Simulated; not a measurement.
# The first electron to leave Rb²⁺

Aim: remove one electron from each of the outer sub-shells of Rb²⁺ ([Ar] 3d10 4s2 4p5) in turn, let the ion relax, and find the cheapest removal. The parent's configuration is the lowest that an earlier search found at this level.

Program: a radial shooting solver on a logarithmic mesh, Libxc functionals. Level of theory: scalar-relativistic Kohn-Sham, BLYP, spin-polarised, spherical densities, finite nucleus; open shells are filled with parallel spins first. These are calculated values, not measurements, unless marked.

2 further runs of the same task are left out: 2 set aside as unsound or not needed.

### Step 1. Starting point

* element: rubidium (Z = 37)
* charge: +2
* electrons: 35
* configuration: [Ar] 3d10 4s2 4p5
* nuclear rms radius: 4.2036 fm

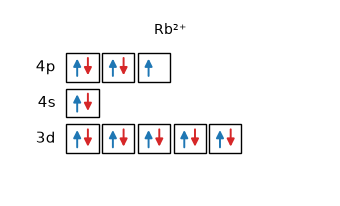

Occupation of the outer shells (arrows by Hund's rule).

In the logs a row gives level, spin channel, occupation and eigenvalue; Etot, Ekin, Encl (electron-nucleus), Eh (Hartree) and Exc are energies, all in hartree; err is the last residual, it the number of iterations.

### Step 2. The parent, Rb²⁺

The parent was computed earlier with the same settings: E = -2980.481445 hartree. Its outer levels (eV):

```csv
level,occupation,energy (eV)
3p up,3,-244.65
3p down,3,-244.52
3d up,5,-123.85
3d down,5,-123.69
4s up,1,-50.664
4s down,1,-49.708
4p up,3,-33.995
4p down,2,-33.069
```

### Step 3. Remove 4p: [Ar] 3d10 4s2 4p4

The run's settings:

```text
Z 37
configuration [Ar] 3d10 4s2 4p4
relativity scalar-relativistic
functional b88,lyp
spin polarised
nucleus finite rms 4.2036 fm
c 137.035999084
```

Output:

```text
1s      1   1.0000        -553.93083660
2s      1   1.0000         -75.13239010
2p      1   3.0000         -66.76876378
3s      1   1.0000         -12.24558875
3p      1   3.0000          -9.56311717
3d      1   5.0000          -5.12307799
4s      1   1.0000          -2.38193371
4p      1   3.0000          -1.74496367
1s      2   1.0000        -553.92296985
2s      2   1.0000         -75.12782007
2p      2   3.0000         -66.76127304
3s      2   1.0000         -12.23579907
3p      2   3.0000          -9.55217708
3d      2   5.0000          -5.11038389
4s      2   1.0000          -2.30417030
4p      2   1.0000          -1.66866976
Etot -2979.0417810258655
Ekin 3051.2163046564124
Encl -7135.734485203381
Eh 1205.605940137685
Exc -100.12954061658158
err 4.565556822721748e-09
it 18
```

E − E(parent) = 39.175 eV.

### Step 4. Remove 4s: [Ar] 3d10 4s1 4p5

The run's settings:

```text
Z 37
configuration [Ar] 3d10 4s1 4p5
relativity scalar-relativistic
functional b88,lyp
spin polarised
nucleus finite rms 4.2036 fm
c 137.035999084
```

Output:

```text
1s      1   1.0000        -553.98559478
2s      1   1.0000         -75.18717672
2p      1   3.0000         -66.82225711
3s      1   1.0000         -12.30120626
3p      1   3.0000          -9.61837532
3d      1   5.0000          -5.17791752
4s      1   1.0000          -2.41298481
4p      1   3.0000          -1.77011549
1s      2   1.0000        -553.97595504
2s      2   1.0000         -75.18088812
2p      2   3.0000         -66.81428181
3s      2   1.0000         -12.28894341
3p      2   3.0000          -9.60499654
3d      2   5.0000          -5.16236178
4s      2   0.0000          -2.33045375
4p      2   2.0000          -1.69276685
Etot -2978.4051785919355
Ekin 3050.5273510593092
Encl -7132.7943467803725
Eh 1203.9299411284383
Exc -100.06812399931033
err 5.237854970749391e-09
it 19
```

E − E(parent) = 56.498 eV.

### Step 5. Remove 3d: [Ar] 3d9 4s2 4p5

The run's settings:

```text
Z 37
configuration [Ar] 3d9 4s2 4p5
relativity scalar-relativistic
functional b88,lyp
spin polarised
nucleus finite rms 4.2036 fm
c 137.035999084
```

Output:

```text
1s      1   1.0000        -554.62150724
2s      1   1.0000         -75.91662625
2p      1   3.0000         -67.54247465
3s      1   1.0000         -12.83731722
3p      1   3.0000         -10.14753615
3d      1   5.0000          -5.71560259
4s      1   1.0000          -2.49854125
4p      1   3.0000          -1.83223425
1s      2   1.0000        -554.61675409
2s      2   1.0000         -75.86896247
2p      2   3.0000         -67.50434862
3s      2   1.0000         -12.76724836
3p      2   3.0000         -10.07725703
3d      2   4.0000          -5.64068383
4s      2   1.0000          -2.45092213
4p      2   2.0000          -1.78800616
Etot -2975.397035365194
Ekin 3047.6704151617864
Encl -7111.145654654745
Eh 1187.374948283172
Exc -99.29674415540754
err 7.112644871982471e-09
it 16
```

E − E(parent) = 138.35 eV.

### Step 6. Remove 3p: [Ne] 3s2 3p5 3d10 4s2 4p5

The run's settings:

```text
Z 37
configuration [Ne] 3s2 3p5 3d10 4s2 4p5
relativity scalar-relativistic
functional b88,lyp
spin polarised
nucleus finite rms 4.2036 fm
c 137.035999084
```

Output:

```text
1s      1   1.0000        -554.85128220
2s      1   1.0000         -75.89408017
2p      1   3.0000         -67.55507310
3s      1   1.0000         -12.84518609
3p      1   3.0000         -10.15636192
3d      1   5.0000          -5.70495143
4s      1   1.0000          -2.49929914
4p      1   3.0000          -1.83270216
1s      2   1.0000        -554.81269739
2s      2   1.0000         -75.86960446
2p      2   3.0000         -67.51612715
3s      2   1.0000         -12.76319907
3p      2   2.0000         -10.07488478
3d      2   5.0000          -5.63365343
4s      2   1.0000          -2.45275040
4p      2   2.0000          -1.78923739
Etot -2970.9609762182854
Ekin 3043.037847691825
Encl -7101.762415905894
Eh 1186.9135685064057
Exc -99.14997651062166
err 3.554567561351121e-09
it 17
```

E − E(parent) = 259.07 eV.

### Step 7. All runs together

```csv
case,final configuration,Δ-SCF (eV),−ε of the level emptied (eV)
remove 4p,[Ar] 3d10 4s2 4p4,39.175,33.069
remove 4s,[Ar] 3d10 4s1 4p5,56.498,49.708
remove 3d,[Ar] 3d9 4s2 4p5,138.35,123.69
remove 3p,[Ne] 3s2 3p5 3d10 4s2 4p5,259.07,244.52
```

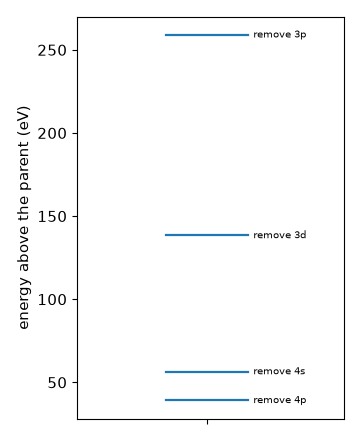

Cost of each removal (blue) and rearrangement (red).

In words: The 4p electron leaves first, at 39.175 eV; the next cheapest, 4s, costs 56.498 eV. 4p is also the highest occupied level of the parent. NIST lists 39.247 eV (semi-empirical), between the same two configurations. Open shells are spherical and high-spin; term and fine-structure splittings are not resolved.

Time and hardware: 5 timed runs behind this took 0.13 to 0.15 s of wall time each (median 0.14 s), on one thread (processor not recorded).
